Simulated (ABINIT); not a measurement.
# TlBr (Pm-3m): G0W0 with ABINIT, start to end, part 2 of 3

Aim: the G0W0 gap of TlBr (Pm-3m) on PBE, step by step.

ABINIT 10.8.3; PBE and many-body steps on it, plane waves. Known limits of the many-body steps: not at the basis limit; no spin-orbit coupling; coarse k mesh.

So far. Step 2 (Ground state): The gap is direct, at (0.500, 0.000, 0.000).

### 3. Bands along the symmetry lines

Level of this step: DFT, PBE, plane waves, norm-conserving pseudopotentials (ABINIT).

Levels along a band path, at the cheap level, show where the edges lie and whether the meshes to come will hold them.

The input, run.abi:

```
acell 3*1.0 Angstrom
rprim 
  3.980000000000 0.000000000000 0.000000000000
  0.000000000000 3.980000000000 0.000000000000
  0.000000000000 0.000000000000 3.980000000000
ntypat 2
znucl 81 35
natom 2
typat 1 2
xred 
  0.000000000000 0.000000000000 0.000000000000
  0.500000000000 0.500000000000 0.500000000000
pp_dirpath "pseudos"
pseudos "Tl.upf, Br.upf"
ecut 34
iscf -2
irdden 1
kptopt 0
nkpt 50
kpt 
  0.00000000 0.00000000 0.00000000
  0.00000000 0.06250000 0.00000000
  0.00000000 0.12500000 0.00000000
  0.00000000 0.18750000 0.00000000
  0.00000000 0.25000000 0.00000000
  0.00000000 0.31250000 0.00000000
  0.00000000 0.37500000 0.00000000
  0.00000000 0.43750000 0.00000000
  0.00000000 0.50000000 0.00000000
  0.06250000 0.50000000 0.00000000
  0.12500000 0.50000000 0.00000000
  0.18750000 0.50000000 0.00000000
  0.25000000 0.50000000 0.00000000
  0.31250000 0.50000000 0.00000000
  0.37500000 0.50000000 0.00000000
  0.43750000 0.50000000 0.00000000
  0.50000000 0.50000000 0.00000000
  0.43750000 0.43750000 0.00000000
  0.37500000 0.37500000 0.00000000
  0.31250000 0.31250000 0.00000000
  0.25000000 0.25000000 0.00000000
  0.18750000 0.18750000 0.00000000
  0.12500000 0.12500000 0.00000000
  0.06250000 0.06250000 0.00000000
  0.00000000 0.00000000 0.00000000
  0.06250000 0.06250000 0.06250000
  0.12500000 0.12500000 0.12500000
  0.18750000 0.18750000 0.18750000
  0.25000000 0.25000000 0.25000000
  0.31250000 0.31250000 0.31250000
  0.37500000 0.37500000 0.37500000
  0.43750000 0.43750000 0.43750000
  0.50000000 0.50000000 0.50000000
  0.43750000 0.50000000 0.43750000
  0.37500000 0.50000000 0.37500000
  0.31250000 0.50000000 0.31250000
  0.25000000 0.50000000 0.25000000
  0.18750000 0.50000000 0.18750000
  0.12500000 0.50000000 0.12500000
  0.06250000 0.50000000 0.06250000
  0.00000000 0.50000000 0.00000000
  0.50000000 0.50000000 0.50000000
  0.50000000 0.50000000 0.43750000
  0.50000000 0.50000000 0.37500000
  0.50000000 0.50000000 0.31250000
  0.50000000 0.50000000 0.25000000
  0.50000000 0.50000000 0.18750000
  0.50000000 0.50000000 0.12500000
  0.50000000 0.50000000 0.06250000
  0.50000000 0.50000000 0.00000000
istwfk *1
nband 26
nbdbuf 2
tolwfr 1e-08
nstep 40
prtwf 0
prtvol 0
indata_prefix "in"
outdata_prefix "out"
tmpdata_prefix "tmp"
```

Run with:

```
$ OMP_NUM_THREADS=1 mpirun -n 8 abinit run.abi > log
```

Numbers of over 12 decimals in the logs are rounded to 6 here.

Log:

```text
.Version 10.8.3 of ABINIT. v10.8.2 released Aug 2026.

 Symmetries : space group Pm -3 m (#221); Bravais cP (primitive cubic)
[... echo of the input left out ...]
== DATASET  1 ==================================================================
-   mpi_nproc: 8, omp_nthreads: 1 (-1 if OMP is not activated)

--- !DatasetInfo
iteration_state: {dtset: 1, }
dimensions: {natom: 2, nkpt: 50, mband: 26, nsppol: 1, nspinor: 1, nspden: 1, mpw: 4068, }
cutoff_energies: {ecut:  34.0, pawecutdg:  -1.0, }
electrons: {nelect:   3.80000000E+01, charge:   0.00000000E+00, occopt:   1.00000000E+00, tsmear:   1.00000000E-02, }

 Real(R)+Recip(G) space primitive vectors, cartesian coordinates (Bohr,Bohr^-1):
 R(1)=  7.5211100  0.0000000  0.0000000  G(1)=  0.1329591  0.0000000  0.0000000
 R(2)=  0.0000000  7.5211100  0.0000000  G(2)=  0.0000000  0.1329591  0.0000000
 R(3)=  0.0000000  0.0000000  7.5211100  G(3)=  0.0000000  0.0000000  0.1329591
 Unit cell volume ucvol=  4.2544735E+02 bohr^3
 Angles (23,13,12)=  9.00000000E+01  9.00000000E+01  9.00000000E+01 degrees

 getcut: wavevector=  0.0000  0.0000  0.0000  ngfft=  40  40  40
         ecut(hartree)=     34.000   => boxcut(ratio)=   2.02616

--- Pseudopotential description ------------------------------------------------
- Tl Generated using ONCVPSP code by D. R. Hamann
- 81.00000  21.00000  220201                  znucl, zion, pspdat
12 -101130 3 -1 2026                          pspcod,pspxc,lmax,lloc,mmax
     nproj     2     2     2     1
  pspatm : epsatm=   25.91746799
         --- l  ekb(1:nproj) -->
             0   15.652818    1.765788
             1    7.550351    1.235040
             2    3.870454    0.539641
             3    7.670230
 pspatm: atomic psp has been read  and splines computed

- Br Generated using ONCVPSP code by D. R. Hamann
- 35.00000  17.00000  171031                  znucl, zion, pspdat
12 -101130 2 -1 1098                          pspcod,pspxc,lmax,lloc,mmax
     nproj     2     2     2     0
  pspatm : epsatm=   32.00824270
         --- l  ekb(1:nproj) -->
[...]
pspatm: atomic psp has been read  and splines computed

--------------------------------------------------------------------------------

================================================================================
 prteigrs : about to open file out_EIG
 Non-SCF case, kpt    1 (  0.00000  0.00000  0.00000), residuals and eigenvalues=
  5.05E-09  2.85E-09  3.17E-09  7.59E-09  2.13E-09  4.49E-09  7.16E-09  1.18E-09
  4.45E-09  5.03E-09  1.44E-09  5.18E-09  4.48E-09  7.27E-09  4.97E-09  3.92E-09
  2.69E-09  4.78E-09  9.86E-09  4.32E-09  8.67E-09  3.03E-09  7.12E-09  6.64E-09
  1.83E-06  5.19E-07
 -4.4699E+00 -2.4528E+00 -2.4528E+00 -2.4528E+00 -2.0452E+00 -2.0452E+00
 -2.0452E+00 -2.0452E+00 -2.0452E+00 -3.6422E-01 -2.3094E-01 -2.3094E-01
 -2.2448E-01 -2.2448E-01 -2.2448E-01 -3.0160E-02  9.2786E-02  9.2786E-02
[...]
5.5074E-01  6.3585E-01
 Non-SCF case, kpt    2 (  0.00000  0.06250  0.00000), residuals and eigenvalues=
[...]
Non-SCF case, kpt    3 (  0.00000  0.12500  0.00000), residuals and eigenvalues=
[...]
Non-SCF case, kpt   49 (  0.50000  0.50000  0.06250), residuals and eigenvalues=
[...]
Non-SCF case, kpt   50 (  0.50000  0.50000  0.00000), residuals and eigenvalues=
[...]
-2.2607E-01 -2.2462E-01 -2.2258E-01  2.9607E-03  3.3068E-02  3.3068E-02
  1.1421E-01  3.1966E-01  3.1966E-01  4.1216E-01  4.2356E-01  5.2094E-01
[...]
--- !ResultsGS
iteration_state: {dtset: 1, }
comment   : Summary of ground state results
lattice_vectors:
- [  7.5211100,   0.0000000,   0.0000000, ]
- [  0.0000000,   7.5211100,   0.0000000, ]
- [  0.0000000,   0.0000000,   7.5211100, ]
lattice_lengths: [   7.52111,    7.52111,    7.52111, ]
lattice_angles: [ 90.000,  90.000,  90.000, ] # degrees, (23, 13, 12)
lattice_volume:   4.2544735E+02
convergence: {deltae:  0.000E+00, res2:  0.000E+00, residm:  9.991E-09, diffor:  0.000E+00, }
etotal    :  -3.26493467E+02
entropy   :   0.00000000E+00
fermie    :   1.40602578E-01
cartesian_stress_tensor: null
pressure_GPa: null
xred      :
- [  0.0000E+00,   0.0000E+00,   0.0000E+00, Tl]
- [  5.0000E-01,   5.0000E-01,   5.0000E-01, Br]
cartesian_forces: null
force_length_stats: {min: null, max: null, mean: null, }

 Integrated electronic density in atomic spheres:
 ------------------------------------------------
 Atom  Sphere_radius  Integrated_density
[...]
================================================================================

 ----iterations are completed or convergence reached----

 Mean square residual over all n,k,spin=   52.140E-10; max=  99.907E-10
 reduced coordinates (array xred) for    2 atoms
       0.000000000000      0.000000000000      0.000000000000
       0.500000000000      0.500000000000      0.500000000000

 cartesian coordinates (angstrom) at end:
    1      0.000000     0.000000     0.000000
    2      1.990000     1.990000     1.990000
 length scales=  1.889726125908  1.889726125908  1.889726125908 bohr
              =  1.000000000000  1.000000000000  1.000000000000 angstroms
 prteigrs : about to open file out_EIG
 Eigenvalues (hartree) for nkpt=  50  k points:
 kpt#   1, nband= 26, wtk=  1.00000, kpt=  0.0000  0.0000  0.0000 (reduced coord)
[...]
kpt#   2, nband= 26, wtk=  1.00000, kpt=  0.0000  0.0625  0.0000 (reduced coord)
[...]
kpt#   3, nband= 26, wtk=  1.00000, kpt=  0.0000  0.1250  0.0000 (reduced coord)
[...]
kpt#  49, nband= 26, wtk=  1.00000, kpt=  0.5000  0.5000  0.0625 (reduced coord)
[...]
0.53178    0.54035
 kpt#  50, nband= 26, wtk=  1.00000, kpt=  0.5000  0.5000  0.0000 (reduced coord)
[...]
-2.04516   -0.35139   -0.22828   -0.22607   -0.22607   -0.22462   -0.22258    0.00296
   0.03307    0.03307    0.11421    0.31966    0.31966    0.41216    0.42356    0.52094
   0.52729    0.52729

== END DATASET(S) ==============================================================
================================================================================

 -outvars: echo values of variables after computation  --------
            nband          26
             nkpt          50
          spgroup         221
 [... the other variables as echoed above ...]

 Calculation completed.
```

The job ended after 9.3 s (8 MPI ranks of Intel Xeon 6975P-C (Granite Rapids), shared host; peak memory 0.63 GiB; 73 s of CPU time).

This step gave:

| Property | Result |
| --- | --- |
| gap | 1.863 eV |
| k of the valence top | 0, 0.5, 0 |
| k of the conduction bottom | 0, 0.5, 0 |
| least direct gap | 1.863 eV |

The gap is 1.863 eV, as in the run before at this level.

Electronic bands along the path, in eV, zero at the top of the highest filled band:

```csv
point,band 16,band 17,band 18,band 19,band 20,band 21,band 22,band 23
Γ,-4.65,-1.30,-1.30,-1.30,7.02,7.02,7.23,7.23
X,-5.53,-0.80,-0.80,0.00,1.86,5.77,5.77,8.02
M,-3.75,-2.93,-2.93,-0.72,4.87,4.87,7.39,7.70
Γ,-4.65,-1.30,-1.30,-1.30,7.02,7.02,7.23,7.23
R,-2.75,-1.92,-1.92,-1.92,2.15,2.15,2.15,12.81
X,-5.53,-0.80,-0.80,0.00,1.86,5.77,5.77,8.02
jump to R,-2.75,-1.92,-1.92,-1.92,2.15,2.15,2.15,12.81
M,-3.75,-2.93,-2.93,-0.72,4.87,4.87,7.39,7.70
```

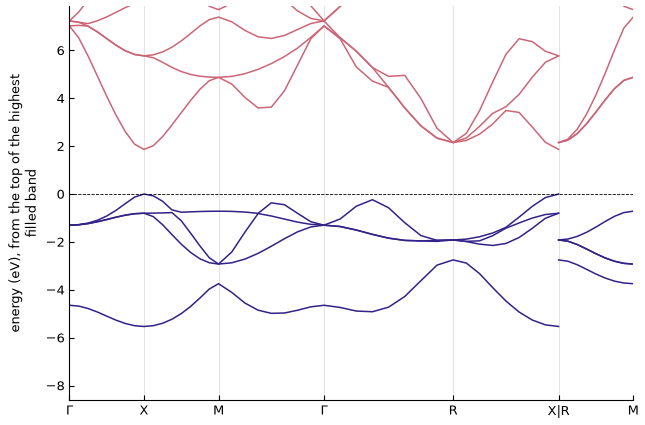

Electronic bands along the path; lines of filled and empty bands in two colours.

### 4. Empty states on the mesh, 4×4×4 mesh, 1172 bands

The sums over transitions need many empty states on a uniform mesh; this step solves for them.

The input, run.abi:

```
acell 3*1.0 Angstrom
rprim 
  3.980000000000 0.000000000000 0.000000000000
  0.000000000000 3.980000000000 0.000000000000
  0.000000000000 0.000000000000 3.980000000000
ntypat 2
znucl 81 35
natom 2
typat 1 2
xred 
  0.000000000000 0.000000000000 0.000000000000
  0.500000000000 0.500000000000 0.500000000000
pp_dirpath "pseudos"
pseudos "Tl.upf, Br.upf"
ecut 34
ngkpt 4 4 4
nshiftk 1
shiftk 0 0 0
kptopt 1
chksymbreak 0
irdden 1
istwfk *1
nband 1172
prtvol 0
optdriver 6
gwr_task "HDIAGO"
paral_kgb 0
occopt 1
indata_prefix "in"
outdata_prefix "out"
tmpdata_prefix "tmp"
```

Log:

```text
[banner, memory and clock lines left out]
.Version 10.8.3 of ABINIT. v10.8.2 released Aug 2026.

 Symmetries : space group Pm -3 m (#221); Bravais cP (primitive cubic)
[... echo of the input left out ...]
== DATASET  1 ==================================================================
-   mpi_nproc: 8, omp_nthreads: 1 (-1 if OMP is not activated)

--- !DatasetInfo
iteration_state: {dtset: 1, }
dimensions: {natom: 2, nkpt: 10, mband: 1172, nsppol: 1, nspinor: 1, nspden: 1, mpw: 4068, }
cutoff_energies: {ecut:  34.0, pawecutdg:  -1.0, }
electrons: {nelect:   3.80000000E+01, charge:   0.00000000E+00, occopt:   1.00000000E+00, tsmear:   1.00000000E-02, }

.Using double precision arithmetic; gwpc =  8

- Reading GS density from: in_DEN

--- Pseudopotential description ------------------------------------------------
- Tl Generated using ONCVPSP code by D. R. Hamann
- 81.00000  21.00000  220201                  znucl, zion, pspdat
12 -101130 3 -1 2026                          pspcod,pspxc,lmax,lloc,mmax
     nproj     2     2     2     1
  pspatm : epsatm=   25.91746799
         --- l  ekb(1:nproj) -->
             0   15.652818    1.765788
             1    7.550351    1.235040
             2    3.870454    0.539641
             3    7.670230
 pspatm: atomic psp has been read  and splines computed

- Br Generated using ONCVPSP code by D. R. Hamann
- 35.00000  17.00000  171031                  znucl, zion, pspdat
12 -101130 2 -1 1098                          pspcod,pspxc,lmax,lloc,mmax
     nproj     2     2     2     0
  pspatm : epsatm=   32.00824270
         --- l  ekb(1:nproj) -->
             0    8.479780    0.885943
             1    5.489786    0.992404
             2   -9.090900   -4.055053
 pspatm: atomic psp has been read  and splines computed

   2.20117701E+03                                ecore*ucvol(ha*bohr**3)

 Total charge density [el/Bohr^3]
)     Maximum=    2.4070E+00  at reduced coord.    0.5250    0.5500    0.5750
)     Minimum=    7.9497E-04  at reduced coord.    0.5000    0.5000    0.5000
   Integrated=    3.8000E+01

 === KS gaps after direct diagonalization ===
 Direct band gap semiconductor
 Fundamental gap:     1.862 (eV)
   VBM:     3.826 (eV) at k: [ 5.0000E-01,  0.0000E+00,  0.0000E+00]
   CBM:     5.688 (eV) at k: [ 5.0000E-01,  0.0000E+00,  0.0000E+00]
 Direct gap:         1.862 (eV) at k: [ 5.0000E-01,  0.0000E+00,  0.0000E+00]

== END DATASET(S) ==============================================================

 -outvars: echo values of variables after computation  --------
           etotal      0.0000000000E+00
            nband        1172
             nkpt          10
          spgroup         221
 [... the other variables as echoed above ...]

 Calculation completed.
```

It took 66 s on 8 MPI ranks; peak memory 7.9 GiB; 8.8 min of CPU time.

This step gave:

```
gap                                                           : 1.862 eV
k of the valence top                                          : 0.5, 0, 0
k of the conduction bottom                                    : 0.5, 0, 0
least direct gap                                              : 1.862 eV
k points computed                                             : 10
lowest point of the top converged band, above the valence top : 385.5775 eV
```

On this mesh the gap is 1.862 eV.

### 5. Screening, 4×4×4 mesh, 486 bands, screening to 283 eV

The RPA dielectric matrix is built and inverted for each q.

This step: RPA screening on PBE, plane waves, norm-conserving pseudopotentials.

run.abi, as its differences from that of step 4:

```diff
@@ -20,10 +20,11 @@
 chksymbreak 0
-irdden 1
 istwfk *1
-nband 1172
-prtvol 0
-optdriver 6
-gwr_task "HDIAGO"
-paral_kgb 0
 occopt 1
+irdwfk 1
+optdriver 3
+nband 486
+ecuteps 10.4
+inclvkb 2
+awtr 1
+symchi 1
 indata_prefix "in"
```

Log:

```text
.Version 10.8.3 of ABINIT. v10.8.2 released Aug 2026.

 Symmetries : space group Pm -3 m (#221); Bravais cP (primitive cubic)
[... echo of the input left out ...]
== DATASET  1 ==================================================================
-   mpi_nproc: 8, omp_nthreads: 1 (-1 if OMP is not activated)

--- !DatasetInfo
iteration_state: {dtset: 1, }
dimensions: {natom: 2, nkpt: 10, mband: 486, nsppol: 1, nspinor: 1, nspden: 1, mpw: 4068, }
cutoff_energies: {ecut:  34.0, pawecutdg:  -1.0, }
electrons: {nelect:   3.80000000E+01, charge:   0.00000000E+00, occopt:   1.00000000E+00, tsmear:   1.00000000E-02, }

 SCREENING: Calculation of the susceptibility and dielectric matrices

 Based on a program developped by R.W. Godby, V. Olevano, G. Onida, and L. Reining.
 Incorporated in ABINIT by V. Olevano, G.-M. Rignanese, and M. Torrent.
.Using double precision arithmetic ; gwpc =  8

[... cell and pseudopotentials left out ...]
--------------------------------------------------------------------------------

 ==== K-mesh for the wavefunctions ====
 Number of points in the irreducible wedge :    10
[... list of points left out ...]
 Together with 48 symmetry operations and time-reversal symmetry
 yields    64 points in the full Brillouin Zone.

 ==== Q-mesh for the screening function ====
 Number of points in the irreducible wedge :    10
[... list of points left out ...]
 Together with 48 symmetry operations and time-reversal symmetry
 yields    64 points in the full Brillouin Zone.

 setmesh: FFT mesh size selected  =    32x   32x   32
          total number of points  =        32768

 vcoul_init : cutoff-mode = AUXILIARY_FUNCTION
 q-points for optical limit:   1
     1)      0.000010    0.000020    0.000030

- screening: taking advantage of time-reversal symmetry
- Maximum band index for partially occupied states nbvw = 19
- Remaining bands to be divided among processors   nbcw = 467
- Number of bands treated by each node ~58

 Number of electrons calculated from density =   38.0000; Expected =   38.0000
 average of density, n =  0.089318
 r_s =    1.3878
 omega_plasma =   28.8287 [eV]

 calculating chi0 at frequencies [eV] :
  1    0.000000E+00    0.000000E+00
  2    0.000000E+00    2.882866E+01

--------------------------------------------------------------------------------
  q-point number  1        q = ( 0.000000, 0.000000, 0.000000) [r.l.u.]
--------------------------------------------------------------------------------
[... chi0 elements left out ...]
 For q-point:  0.000010 0.000020 0.000030
  dielectric constant =   6.5282
  dielectric constant without local fields =   7.5548

  Average fulfillment of the sum rule on Im[epsilon] for q-point    1 :    112.56  [%]
[... wings left out ...]
  q-point number  2        q = ( 0.250000, 0.000000, 0.000000) [r.l.u.]
--------------------------------------------------------------------------------
[... chi0 elements left out ...]
  Average fulfillment of the sum rule on Im[epsilon] for q-point    2 :    125.12  [%]

 [... 8 further q-points ...]
```

Run time: 4.3 min. Hardware: 8 MPI ranks; peak memory 4.7 GiB.

This step gave:

- ε∞ with local fields, on this mesh, along the program's q direction: 6.528
- the same without local fields: 7.555
- plasma frequency: 28.83 eV
- plane waves in the screening matrix: 691

Local fields lower ε∞ by 14 %. On a Γ-centred mesh this coarse the value itself is usually too large, while a short band sum pulls it down.

(Continued in part 3 of 3.)

[Paths, hosts, dates, memory and timing lines, banners, echoed tables and standing remarks are left out of the program output.]

[Logs are printed without paths, hosts, clocks, repeated set-up lines and the standing remarks that a program may print on its own settings, such as how far it seeks lower states.]

[Runs of the session that timed out or met a known fault of the program may be left out.]

[Hosts, paths, dates, database ids (printed as entryN), source tags and the programs' standing remarks are cut or masked in the printed files.]

[G0W0 gaps are taken among the corrected bands and points alone; a level outside them can change the order at an edge.]

[Where the unnamed code stands beside ABINIT at settings called matched, ABINIT's density can come from a denser mesh and the files from another edition; pairs whose starting gaps differed by over 0.03 eV were left out, so agreement reads better than it is.]
